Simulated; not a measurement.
# Run report: GaAsN, geometry relaxation (part 1 of 2)

The run: geometry relaxation of GaAsN (slab, 6 atoms in the cell). Method and program: DFT LDA, scalar-relativistic, plane waves, PAW, PAW set soft_1, no spin polarisation.

The structure derives from an entry of the Crystallography Open Database. The input holds or restrains some coordinates. Forces given for the steps count only the free coordinates. Figures and captions count atoms from 1; the log counts them from 0 in places.

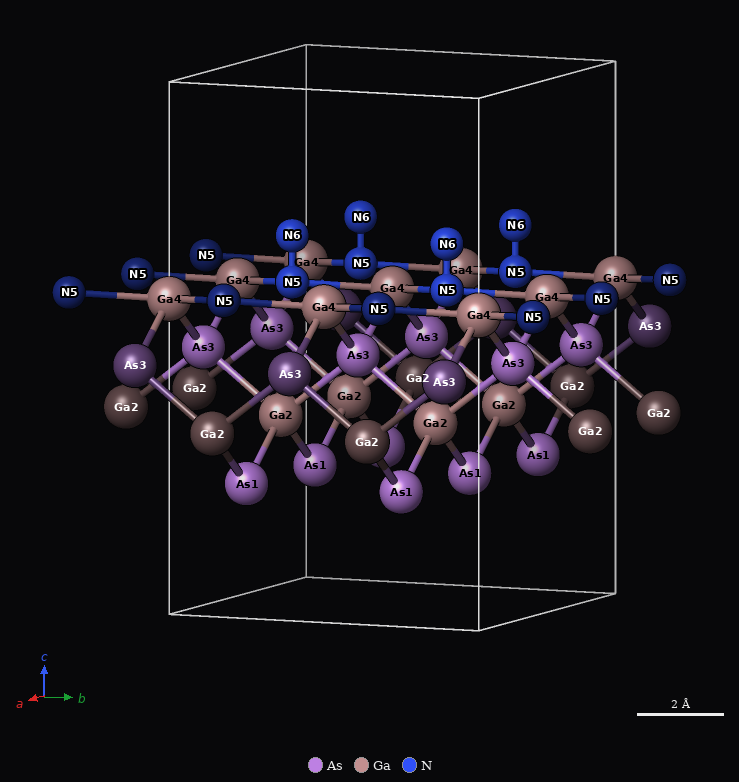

The input geometry (ball-and-stick view of the 2 × 2 repeat of the cell, with the vacuum cut short, seen slightly off an axis; neighbours outside the cell are drawn fainter; atoms are numbered from 1 in the order of the input). An atom can appear more than once, as a periodic image.

Input:
```yaml
crystal:
  lattice:
    - [3.9617670078, 0.0, 0.0]
    - [0.0, 3.9617670078, 0.0]
    - [0.0, 0.0, 20.8611875407]
  atoms:
    - { symbol: As, position: [0.0, 0.5, 0.1917436384] }
    - { symbol: Ga, position: [0.5, 0.5, 0.2588872828] }
    - { symbol: As, position: [0.5, 0.0, 0.3311748275] }
    - { symbol: Ga, position: [0.0, 0.0, 0.3960075391] }
    - { symbol: "N", position: [0.3333333333, 0.5, 0.405594721] }
    - { symbol: "N", position: [0.3333333333, 0.5, 0.4583242216] }
basis:
  ecutwfc: 420
kpoints:
  mp_grid: { grid: [7, 7, 1] }
hamiltonian:
  xc: lda
  pseudopotentials: { kind: paw, paw: { folder: soft_1 } }
scf:
  occupations: { method: gaussian, width: 0.05 }
output:
  forces: true
  eigenvalues: true
  write_density: true
  write_potential: true
  elf: true
  volumetric_format: npy
relax:
  adjacent_minimum: "off"
  f_tol: 0.025
  max_steps: 16
  constraints: [{ sites: [0, 1, 2, 3] }, { sites: [4, 5], fix: xy }]
efield:
  axis: 3
  dipole_correction: true
  ramp_width: 0.04
```

Command:
```bash
dft run input.yaml --threads 1 --pin off --max-ram 3072MiB --backend cpu --events-out ev --progress --plain --runs-dir out
```

The program's output:
```
Warning: [file] the record states the generating functional pbe (its physics header spells it `PBE`), which answers neither for hamiltonian.xc's functional nor for the lda family's — results may be inconsistent (PPs are generated against a specific XC)
Warning: [file] the record states the generating functional pbe (its physics header spells it `PBE`), which answers neither for hamiltonian.xc's functional nor for the lda family's — results may be inconsistent (PPs are generated against a specific XC)
Warning: [file] the record states the generating functional pbe (its physics header spells it `PBE`), which answers neither for hamiltonian.xc's functional nor for the lda family's — results may be inconsistent (PPs are generated against a specific XC)
Engine: dft, aarch64-unknown-linux-gnu
Pseudopotentials: kind: paw
Pseudopotential: As, paw, valence charge 15, recommended cutoff 420 eV (normal), [file]
Pseudopotential: Ga, paw, valence charge 13, recommended cutoff 420 eV (normal), [file]
Pseudopotential: N, paw, valence charge 5, recommended cutoff 420 eV (normal), [file]
Functional definition: SPW92
  exchange = slater_x
  correlation = pw_c
Crystal: 6 atoms, lattice volume = 327.429 Å³
Basis set: ecut = 420 eV, 6429 PW (Γ)
Bands: 40, of which v1, the nominal top of the filled ones, is band 33 counted from 1 (32 counted from 0)
Symmetry: 2 space group operations
Space group: Pm (ITA 6), of the structure as read, at distance tolerance 6.9e-5 Å
k-points: 16 of 49 (time reversal used)
Non-local potential: As, projectors of the file, l = 0: 2, l = 1: 2, l = 2: 3, l = 3: 1
Non-local potential: Ga, projectors of the file, l = 0: 2, l = 1: 2, l = 2: 3, l = 3: 1
Non-local potential: N, projectors of the file, l = 0: 2, l = 1: 2, l = 2: 1
PAW form: soft (Blöchl's): semilocal exchange-correlation on the pseudo side does not see the compensation charge
PAW frozen core: As, regenerated for the run's functional, and the local potential with it (the file was generated under x = pbe(κ = 0.804, μ = 0.2195149727645171), c = pbe(β = 0.06672455060314922))
PAW frozen core: Ga, regenerated for the run's functional, and the local potential with it (the file was generated under x = pbe(κ = 0.804, μ = 0.2195149727645171), c = pbe(β = 0.06672455060314922))
PAW frozen core: N, regenerated for the run's functional, and the local potential with it (the file was generated under x = pbe(κ = 0.804, μ = 0.2195149727645171), c = pbe(β = 0.06672455060314922))
PAW one-centre angular grid: As, 590 points (default); XC on 64 Gauss nodes
PAW one-centre angular grid: Ga, 590 points (default); XC on 64 Gauss nodes
PAW one-centre angular grid: N, 110 points (default); XC on 64 Gauss nodes
Initial density: superposition of atomic densities (neutral atoms: chi_scale 0, normalization atom)
Initial wavefunctions: pseudopotential atomic-orbital guess
Functional: x = slater, c = lda
SCF iter   1: F=—  HF=-17706.607703 eV  |F-HF|=—  |Δ(HF+E_count)|=         —  Δρ=3.87e-2  dr2=7.88e0  ethr=3.10e-3  p=-0.000 e·Å  D=-2.68e-7 V/Å  ΔV_dip=0.00 eV  dr2_dipole=1.60e0  V_vac-E_F(+/−)=5.82/5.82 eV  ⟨swp⟩=7.5  Hψ=2824  notcnv=0
efield: sawtooth ramp at fractional position 0.8050 (placed from the atoms, in the widest stretch of the axis that holds none; the zero of the levels goes with the place), width 0.0400; the density the first Hamiltonian is built on has a dipole p = -0.000 e·Å; the dipole correction subtracts the counter field D = -2.68e-7 V/Å, which shifts the + side's vacuum level by +0.00 eV against the − side's; the planar-averaged density in the ramp window peaks in size at 7.8e-7 e/Å³
preconditioner: auto → LDOS  [metal: Δε(μ)=0.059 eV  Ē_g=12.566 eV  σ=0.050 eV  W_gap=0.47  n_scr=48 (ndim 8)  ℏωp=13.6 eV  f_vac=0.604  D(μ)=6.05/eV (n_scr^D=40)  β→1.0]
SCF iter   2: F=—  HF=-17705.314484 eV  |F-HF|=—  |Δ(HF+E_count)|=    1.29e0  Δρ=1.32e-2  dr2=1.36e0  ethr=3.10e-3  p=0.039 e·Å  D=2.16e-2 V/Å  ΔV_dip=-0.45 eV  dr2_dipole=3.06e-1  V_vac-E_F(+/−)=5.21/5.66 eV  ⟨swp⟩=3.0  Hψ=1290  notcnv=0  defer=25
SCF iter   3: F=—  HF=-17705.321297 eV  |F-HF|=—  |Δ(HF+E_count)|=   6.81e-3  Δρ=9.64e-3  dr2=8.28e-1  ethr=2.06e-3  p=0.049 e·Å  D=2.73e-2 V/Å  ΔV_dip=-0.57 eV  dr2_dipole=1.80e-1  V_vac-E_F(+/−)=5.05/5.62 eV  ⟨swp⟩=2.1  Hψ=1101  notcnv=0  defer=24
SCF iter   4: F=—  HF=-17705.185188 eV  |F-HF|=—  |Δ(HF+E_count)|=   1.36e-1  Δρ=6.57e-3  dr2=4.39e-1  ethr=1.26e-3  p=0.064 e·Å  D=3.51e-2 V/Å  ΔV_dip=-0.73 eV  dr2_dipole=8.96e-2  V_vac-E_F(+/−)=4.94/5.68 eV  ⟨swp⟩=2.1  Hψ=1083  notcnv=0  defer=27
SCF iter   5: F=—  HF=-17705.119768 eV  |F-HF|=—  |Δ(HF+E_count)|=   6.54e-2  Δρ=3.78e-3  dr2=1.30e-1  ethr=6.65e-4  p=0.086 e·Å  D=4.74e-2 V/Å  ΔV_dip=-0.99 eV  dr2_dipole=1.50e-2  V_vac-E_F(+/−)=4.73/5.72 eV  ⟨swp⟩=2.2  Hψ=975  notcnv=0  defer=27
SCF iter   6: F=—  HF=-17705.101041 eV  |F-HF|=—  |Δ(HF+E_count)|=   1.87e-2  Δρ=2.13e-3  dr2=2.96e-2  ethr=1.96e-4  p=0.099 e·Å  D=5.49e-2 V/Å  ΔV_dip=-1.14 eV  dr2_dipole=2.41e-6  V_vac-E_F(+/−)=4.67/5.81 eV  ⟨swp⟩=2.1  Hψ=742  notcnv=0  defer=27
SCF iter   7: F=—  HF=-17705.096294 eV  |F-HF|=—  |Δ(HF+E_count)|=   4.75e-3  Δρ=8.91e-4  dr2=5.41e-3  ethr=4.48e-5  p=0.102 e·Å  D=5.63e-2 V/Å  ΔV_dip=-1.17 eV  dr2_dipole=9.94e-5  V_vac-E_F(+/−)=4.70/5.87 eV  ⟨swp⟩=2.0  Hψ=1007  notcnv=0  defer=27
SCF iter   8: F=—  HF=-17705.096048 eV  |F-HF|=—  |Δ(HF+E_count)|=   2.46e-4  Δρ=7.12e-4  dr2=2.60e-3  ethr=8.20e-6  p=0.100 e·Å  D=5.50e-2 V/Å  ΔV_dip=-1.15 eV  dr2_dipole=4.86e-4  V_vac-E_F(+/−)=4.75/5.89 eV  ⟨swp⟩=2.0  Hψ=1085  notcnv=0  defer=28
SCF iter   9: F=—  HF=-17705.095290 eV  |F-HF|=—  |Δ(HF+E_count)|=   7.57e-4  Δρ=2.14e-4  dr2=3.39e-4  ethr=3.94e-6  p=0.097 e·Å  D=5.37e-2 V/Å  ΔV_dip=-1.12 eV  dr2_dipole=1.07e-5  V_vac-E_F(+/−)=4.77/5.89 eV  ⟨swp⟩=2.2  Hψ=947  notcnv=0  defer=28
SCF iter  10: F=—  HF=-17705.095248 eV  |F-HF|=—  |Δ(HF+E_count)|=   4.23e-5  Δρ=7.74e-5  dr2=4.13e-5  ethr=5.14e-7  p=0.096 e·Å  D=5.30e-2 V/Å  ΔV_dip=-1.11 eV  dr2_dipole=1.11e-5  V_vac-E_F(+/−)=4.79/5.89 eV  ⟨swp⟩=2.0  Hψ=972  notcnv=0  defer=28
SCF iter  11: F=-17705.095251 eV  HF=-17705.095256 eV  |F-HF|=4.95e-6  |Δ(HF+E_count)|=   7.89e-6  Δρ=2.92e-5  dr2=7.60e-6  ethr=2.37e-8  p=0.095 e·Å  D=5.25e-2 V/Å  ΔV_dip=-1.09 eV  dr2_dipole=5.40e-7  V_vac-E_F(+/−)=4.79/5.89 eV  ⟨swp⟩=21.4  Hψ=6817  notcnv=0
SCF 1 converged in 11 iterations: F = -17705.095251 eV  dr2 = 7.60e-6
  greatest PAW one-centre occupation: 0.999 electrons in one spin orbital (limit 2), on the As atom at site 0 (counted from 0), in its partial waves of l = 2
relax step   1: F+E_penalty+E_count = -17705.09525081 eV  Δ(F+E_penalty+E_count) = +0.000e0 eV  max|allowed force component| = 3.173e0 eV/Å  Δτ_max = 0.0000 Å  (11 SCF iters, dr2 threshold 1.56e-5 eV, accepted)
Initial density: handed on by an earlier stage of this run
Initial wavefunctions: those handed on with the density
iter 1 solved again at ethr=7.13e-4 eV; its pass at ethr=3.10e-3 eV (dr2=4.71e-1 eV) is discarded
SCF iter   1: F=—  HF=-17705.498768 eV  |F-HF|=—  |Δ(HF+E_count)|=         —  Δρ=2.48e-2  dr2=4.78e-1  ethr=7.13e-4  p=0.095 e·Å  D=5.25e-2 V/Å  ΔV_dip=-1.09 eV  dr2_dipole=4.57e-3  V_vac-E_F(+/−)=4.73/5.82 eV  ⟨swp⟩=1.0  Hψ=2549  notcnv=0  defer=15
efield: sawtooth ramp at fractional position 0.8050 (handed on by an earlier solve), width 0.0400; the density the first Hamiltonian is built on has a dipole p = 0.095 e·Å; the dipole correction subtracts the counter field D = 5.25e-2 V/Å, which shifts the + side's vacuum level by -1.09 eV against the − side's; the planar-averaged density in the ramp window peaks in size at 1.2e-6 e/Å³
preconditioner: auto → LDOS  [metal: Δε(μ)=0.028 eV  Ē_g=12.657 eV  σ=0.050 eV  W_gap=0.31  n_scr=48 (ndim 8)  ℏωp=13.6 eV  f_vac=0.607  D(μ)=6.15/eV (n_scr^D=40)  β→1.0]
SCF iter   2: F=—  HF=-17705.422788 eV  |F-HF|=—  |Δ(HF+E_count)|=   7.60e-2  Δρ=4.32e-3  dr2=6.30e-2  ethr=7.13e-4  p=0.089 e·Å  D=4.91e-2 V/Å  ΔV_dip=-1.02 eV  dr2_dipole=1.12e-2  V_vac-E_F(+/−)=4.79/5.81 eV  ⟨swp⟩=2.4  Hψ=1070  notcnv=0  defer=15
SCF iter   3: F=—  HF=-17705.415502 eV  |F-HF|=—  |Δ(HF+E_count)|=   7.29e-3  Δρ=1.35e-3  dr2=6.64e-3  ethr=9.54e-5  p=0.094 e·Å  D=5.21e-2 V/Å  ΔV_dip=-1.09 eV  dr2_dipole=3.77e-4  V_vac-E_F(+/−)=4.75/5.83 eV  ⟨swp⟩=2.0  Hψ=1203  notcnv=0  defer=28
SCF iter   4: F=—  HF=-17705.414690 eV  |F-HF|=—  |Δ(HF+E_count)|=   8.12e-4  Δρ=4.82e-4  dr2=3.20e-3  ethr=1.01e-5  p=0.096 e·Å  D=5.32e-2 V/Å  ΔV_dip=-1.11 eV  dr2_dipole=6.44e-4  V_vac-E_F(+/−)=4.72/5.83 eV  ⟨swp⟩=2.0  Hψ=989  notcnv=0  defer=28
SCF iter   5: F=—  HF=-17705.414427 eV  |F-HF|=—  |Δ(HF+E_count)|=   2.63e-4  Δρ=3.67e-4  dr2=1.15e-3  ethr=4.86e-6  p=0.098 e·Å  D=5.40e-2 V/Å  ΔV_dip=-1.13 eV  dr2_dipole=1.91e-4  V_vac-E_F(+/−)=4.71/5.83 eV  ⟨swp⟩=1.0  Hψ=612  notcnv=0  defer=28
SCF iter   6: F=—  HF=-17705.414367 eV  |F-HF|=—  |Δ(HF+E_count)|=   6.08e-5  Δρ=1.58e-4  dr2=2.80e-4  ethr=1.74e-6  p=0.099 e·Å  D=5.49e-2 V/Å  ΔV_dip=-1.15 eV  dr2_dipole=3.17e-5  V_vac-E_F(+/−)=4.69/5.83 eV  ⟨swp⟩=2.0  Hψ=844  notcnv=0  defer=28
SCF iter   7: F=-17705.414271 eV  HF=-17705.414325 eV  |F-HF|=5.31e-5  |Δ(HF+E_count)|=   4.20e-5  Δρ=9.04e-5  dr2=7.07e-5  ethr=1.52e-7  p=0.100 e·Å  D=5.53e-2 V/Å  ΔV_dip=-1.15 eV  dr2_dipole=4.06e-7  V_vac-E_F(+/−)=4.68/5.83 eV  ⟨swp⟩=17.1  Hψ=6070  notcnv=0
SCF 2 converged in 7 iterations: F = -17705.414271 eV  dr2 = 7.07e-5
relax step   2: F+E_penalty+E_count = -17705.41427145 eV  Δ(F+E_penalty+E_count) = -3.190e-1 eV  max|allowed force component| = 1.287e0 eV/Å  Δτ_max = 0.1982 Å  (7 SCF iters, dr2 threshold 1.00e-4 eV, accepted)
[... from here on the SCF iterations and repeated set-up lines of each step are left out, up to the last step ...]
SCF 3 converged in 7 iterations: F = -17705.701408 eV  dr2 = 8.38e-5
relax step   3: F+E_penalty+E_count = -17705.70140757 eV  Δ(F+E_penalty+E_count) = -2.871e-1 eV  max|allowed force component| = 1.093e0 eV/Å  Δτ_max = 0.1904 Å  (7 SCF iters, dr2 threshold 1.00e-4 eV, accepted)
SCF 4 converged in 6 iterations: F = -17705.972759 eV  dr2 = 5.30e-5
relax step   4: F+E_penalty+E_count = -17705.97275879 eV  Δ(F+E_penalty+E_count) = -2.714e-1 eV  max|allowed force component| = 8.417e-1 eV/Å  Δτ_max = 0.1962 Å  (6 SCF iters, dr2 threshold 1.00e-4 eV, accepted)
SCF 5 converged in 6 iterations: F = -17706.201005 eV  dr2 = 5.64e-5
relax step   5: F+E_penalty+E_count = -17706.20100502 eV  Δ(F+E_penalty+E_count) = -2.282e-1 eV  max|allowed force component| = 6.259e-1 eV/Å  Δτ_max = 0.1976 Å  (6 SCF iters, dr2 threshold 1.00e-4 eV, accepted)
SCF 6 converged in 7 iterations: F = -17706.370188 eV  dr2 = 4.71e-5
relax step   6: F+E_penalty+E_count = -17706.37018797 eV  Δ(F+E_penalty+E_count) = -1.692e-1 eV  max|allowed force component| = 4.299e-1 eV/Å  Δτ_max = 0.2000 Å  (7 SCF iters, dr2 threshold 1.00e-4 eV, accepted)
SCF 7 converged in 7 iterations: F = -17706.479957 eV  dr2 = 8.41e-5
relax step   7: F+E_penalty+E_count = -17706.47995716 eV  Δ(F+E_penalty+E_count) = -1.098e-1 eV  max|allowed force component| = 2.330e-1 eV/Å  Δτ_max = 0.1950 Å  (7 SCF iters, dr2 threshold 8.72e-5 eV, accepted)
SCF 8 converged in 8 iterations: F = -17706.546320 eV  dr2 = 1.05e-5
relax step   8: F+E_penalty+E_count = -17706.54631992 eV  Δ(F+E_penalty+E_count) = -6.636e-2 eV  max|allowed force component| = 3.776e-1 eV/Å  Δτ_max = 0.2000 Å  (8 SCF iters, dr2 threshold 1.59e-5 eV, accepted)
SCF 9 converged in 7 iterations: F = -17706.574341 eV  dr2 = 2.83e-5
relax step   9: F+E_penalty+E_count = -17706.57434076 eV  Δ(F+E_penalty+E_count) = -2.802e-2 eV  max|allowed force component| = 7.908e-1 eV/Å  Δτ_max = 0.1692 Å  (7 SCF iters, dr2 threshold 4.19e-5 eV, accepted)
SCF 10 converged in 7 iterations: F = -17706.590645 eV  dr2 = 2.73e-5
relax step  10: F+E_penalty+E_count = -17706.59064527 eV  Δ(F+E_penalty+E_count) = -1.630e-2 eV  max|allowed force component| = 2.177e-2 eV/Å  Δτ_max = 0.1911 Å  (7 SCF iters, dr2 threshold 1.00e-4 eV, accepted)
SCF 11 converged in 5 iterations: F = -17706.590669 eV  dr2 = 5.54e-8
relax step  11: F+E_penalty+E_count = -17706.59066880 eV  Δ(F+E_penalty+E_count) = -2.352e-5 eV  max|allowed force component| = 2.150e-2 eV/Å  Δτ_max = 0.0000 Å  (5 SCF iters, accepted)
SCF 12 converged in 9 iterations: F = -17706.592482 eV  dr2 = 7.12e-8
relax step  12: F+E_penalty+E_count = -17706.59248214 eV  Δ(F+E_penalty+E_count) = -1.813e-3 eV  max|allowed force component| = 2.903e-2 eV/Å  Δτ_max = 0.0915 Å  (9 SCF iters, accepted)
SCF 13 converged in 7 iterations: F = -17706.592535 eV  dr2 = 1.40e-7
relax step  13: F+E_penalty+E_count = -17706.59253538 eV  Δ(F+E_penalty+E_count) = -5.324e-5 eV  max|allowed force component| = 1.345e-3 eV/Å  Δτ_max = 0.0177 Å  (7 SCF iters, dr2 threshold 8.22e-7 eV, accepted)
iter 1 solved again at ethr=2.10e-10 eV; its pass at ethr=3.10e-3 eV (dr2=1.38e-7 eV) is discarded
SCF iter   1: F=—  HF=-17706.592536 eV  |F-HF|=—  |Δ(HF+E_count)|=         —  Δρ=4.93e-6  dr2=1.39e-7  ethr=2.10e-10  p=0.074 e·Å  D=4.08e-2 V/Å  ΔV_dip=-0.85 eV  dr2_dipole=3.72e-12  V_vac-E_F(+/−)=4.95/5.80 eV  ⟨swp⟩=1.0  Hψ=1664  notcnv=0
efield: sawtooth ramp at fractional position 0.8050 (handed on by an earlier solve), width 0.0400; the density the first Hamiltonian is built on has a dipole p = 0.074 e·Å; the dipole correction subtracts the counter field D = 4.08e-2 V/Å, which shifts the + side's vacuum level by -0.85 eV against the − side's; the planar-averaged density in the ramp window peaks in size at 8.6e-7 e/Å³
preconditioner: auto → LDOS  [metal: Δε(μ)=0.040 eV  Ē_g=12.531 eV  σ=0.050 eV  W_gap=0.40  n_scr=48 (ndim 8)  ℏωp=13.6 eV  f_vac=0.559  D(μ)=4.50/eV (n_scr^D=10)  β→1.0]
SCF iter   2: F=—  HF=-17706.592536 eV  |F-HF|=—  |Δ(HF+E_count)|=   6.53e-8  Δρ=6.73e-6  dr2=1.78e-7  ethr=2.10e-10  p=0.074 e·Å  D=4.08e-2 V/Å  ΔV_dip=-0.85 eV  dr2_dipole=3.26e-8  V_vac-E_F(+/−)=4.95/5.80 eV  ⟨swp⟩=2.0  Hψ=965  notcnv=0
SCF iter   3: F=-17706.592535 eV  HF=-17706.592536 eV  |F-HF|=3.09e-8  |Δ(HF+E_count)|=   9.55e-8  Δρ=1.46e-6  dr2=3.56e-8  ethr=1.52e-10  p=0.074 e·Å  D=4.08e-2 V/Å  ΔV_dip=-0.85 eV  dr2_dipole=4.89e-9  V_vac-E_F(+/−)=4.95/5.80 eV  ⟨swp⟩=6.4  Hψ=4186  notcnv=0
SCF 14 converged in 3 iterations: F = -17706.592535 eV  dr2 = 3.56e-8
relax step  14: F+E_penalty+E_count = -17706.59253549 eV  Δ(F+E_penalty+E_count) = -1.060e-7 eV  max|allowed force component| = 1.287e-3 eV/Å  Δτ_max = 0.0000 Å  (3 SCF iters, accepted)
```

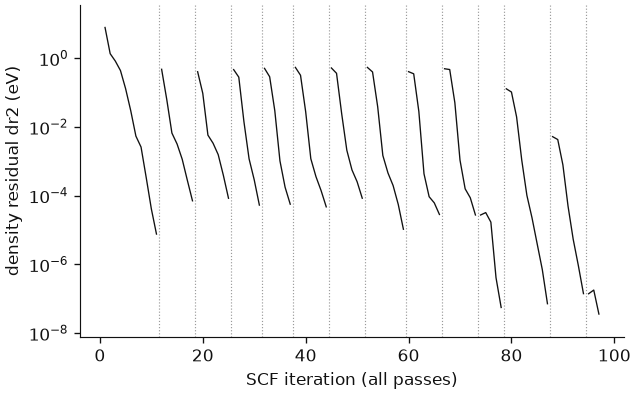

Convergence of the self-consistent field: density residual dr2 against the SCF iteration. The dotted lines part the SCF passes of the relaxation: geometry steps, rejected trials and re-solves on a re-selected basis. The 14 passes take 3 to 11 iterations each, 97 in all.

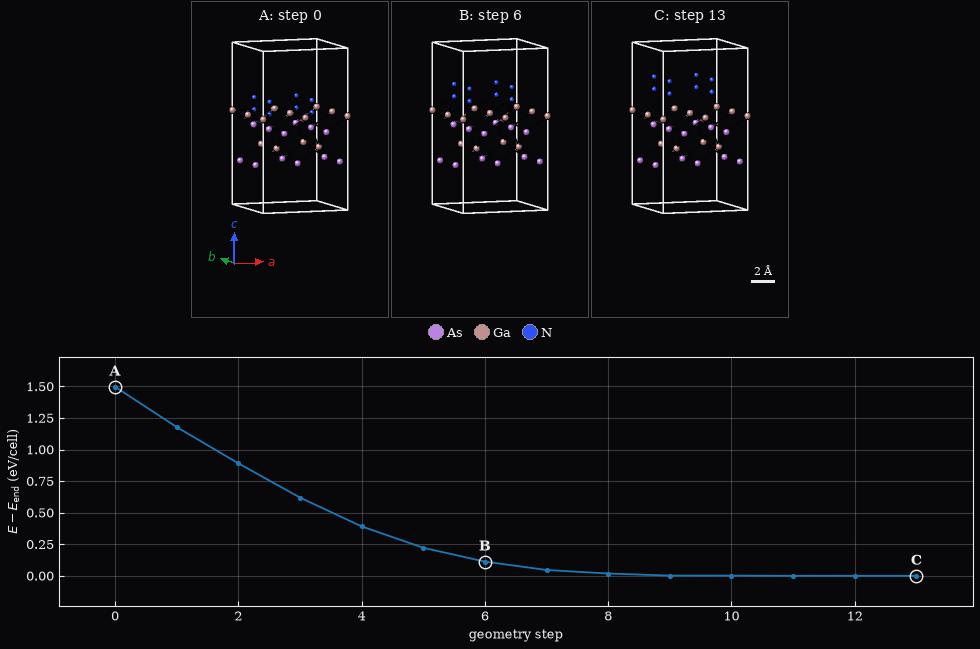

Frames of the restrained relaxation (ball-and-stick view of the 2 × 2 repeat of the cell, with the vacuum cut short, seen slightly off an axis) above the curves, on which the letters mark them (the first geometry is step 0 here and step 1 in the log).

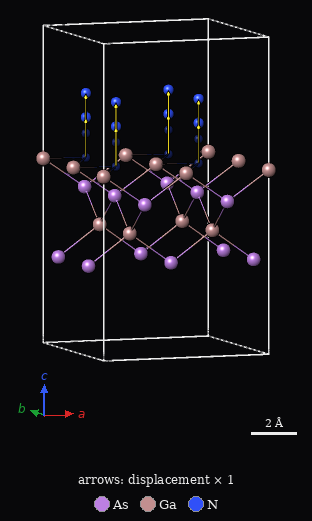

Start (faint) and end (solid) with the displacements as yellow arrows, at true length (ball-and-stick view of the 2 × 2 repeat of the cell, with the vacuum cut short, seen slightly off an axis). The largest moves, 1.82 Å, are those of N5 and N6. As and Ga stay in place. The cell stays as it was. Among the contacts that change: Ga4–N5 2.389 → 3.123 Å. The energy falls by 1.497 eV per cell of the calculation in 13 geometry steps. The largest force component goes from 3.2 to 0.0013 eV/Å. (Atoms are counted from 1 in the order of the input.)

The LDA relaxation behind this (6 atoms in its input) took 5.6 min of wall time on one thread of Arm Neoverse V2, with a peak memory of 0.59 GiB. The host was shared with other jobs. The program was a development build.
